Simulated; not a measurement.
**MoS2: density, localisation and related maps**

The calculation's input:

```
crystal:
  lattice:
    - [3.2274645616, 0.0, 0.0]
    - [-1.6137322808, 2.7950663001, 0.0]
    - [0.0, 0.0, 6.31247342]
  atoms:
    - { symbol: Mo, position: [0.0, 0.0, 0.5] }
    - { symbol: S, position: [0.6666666667, 0.3333333333, 0.74468068] }
    - { symbol: S, position: [0.3333333333, 0.6666666667, 0.25531932] }
hamiltonian:
  xc: pbe
  pseudopotentials: { kind: paw }
kpoints:
  mp_grid: { grid: [9, 9, 4] }
scf:
  occupations: { method: gaussian, width: 0.026 }
output:
  forces: true
  stress: true
  eigenvalues: true
  write_density: true
  write_potential: true
  elf: true
  volumetric_format: npy
```

Launched as:

```sh
dft run input.yaml --threads 2 --pin off --max-ram 5632MiB --backend cpu --events-out ev --progress --plain --runs-dir out
```

Below, planes, directions and counts refer to the conventional cell (a = 3.23 Å, b = 3.23 Å, c = 6.31 Å, α = 90.00°, β = 90.00°, γ = 120.00°).

Space group P-3m1; a structure from a database of computed crystals, not necessarily the ambient phase.

The calculation used an electronic-structure code, the program Kohn-Sham DFT of a periodic cell, PBE, built-in PAW.

The density is the valence pseudo-density of a PAW calculation; it isn't the true density close to the nuclei.

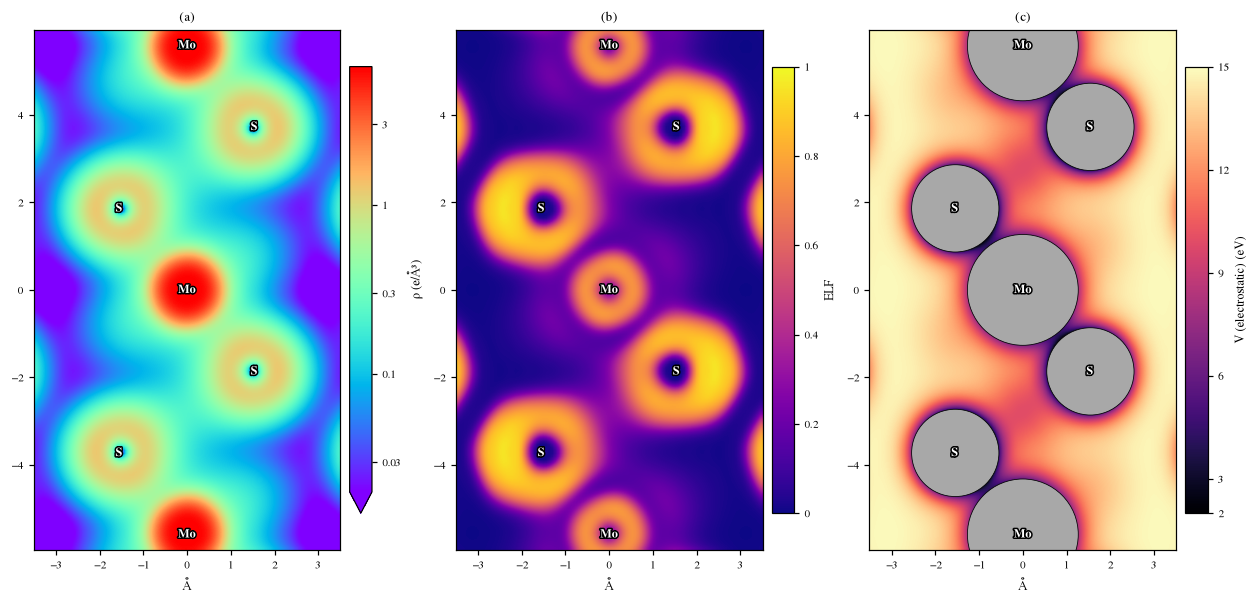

Figure 1. (a) valence electron density; (b) ELF; (c) electrostatic potential (local pseudopotential plus Hartree) felt by an electron on the (110) plane of the conventional cell. Grey discs cover the atomic cores in the potential map.

Question: Interpret the plot.

Answer:
- Atoms in the plane: Mo and S.
- Mo–S (2.42 Å): ρ at the midpoint is about 0.56 e/Å³; the ELF peaks at about 0.85 in the valence shell of S, 0.8 Å from its nucleus, and is about 0.40 at the midpoint.
- Between the atoms the lowest density in this plane is 0.01 e/Å³.
- The features right at Mo lie inside the PAW spheres, where the map follows smoothed inner orbitals and isn't to be read closely.
- Outside the cores the potential energy rises away from the atoms and is highest about 2.4 Å from the nearest atoms; its zero is arbitrary.

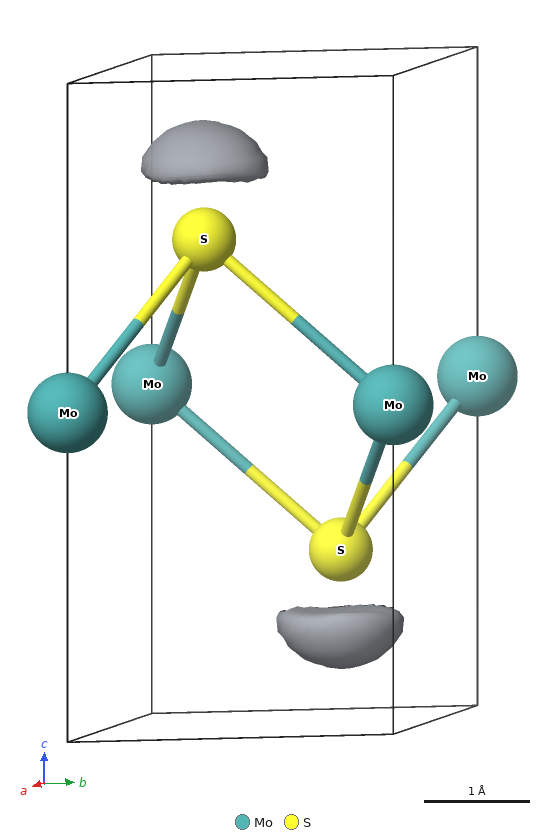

Figure 2. Isosurface of the electron localisation function at 0.9 (grey), seen at an oblique angle. Only the valence region is drawn (cores and ρ < 0.01 e/Å³ removed). Sticks mark near contacts.

Question: Identify the bonds, lone pairs and shells in this picture.

Answer: The ELF exceeds this value in two lobes on S, pointing away from the bonds (lone pairs), counted in one cell of 3 atoms. Any copies at cell faces, edges or corners count once.

The PBE single point behind this (3 atoms in its input) took 8.9 s of wall time on 2 threads of Intel Xeon at 2.5 GHz (Skylake/Cascade Lake), with a peak memory of 0.37 GiB. The host was shared, so the time is rough. The program was a development build.
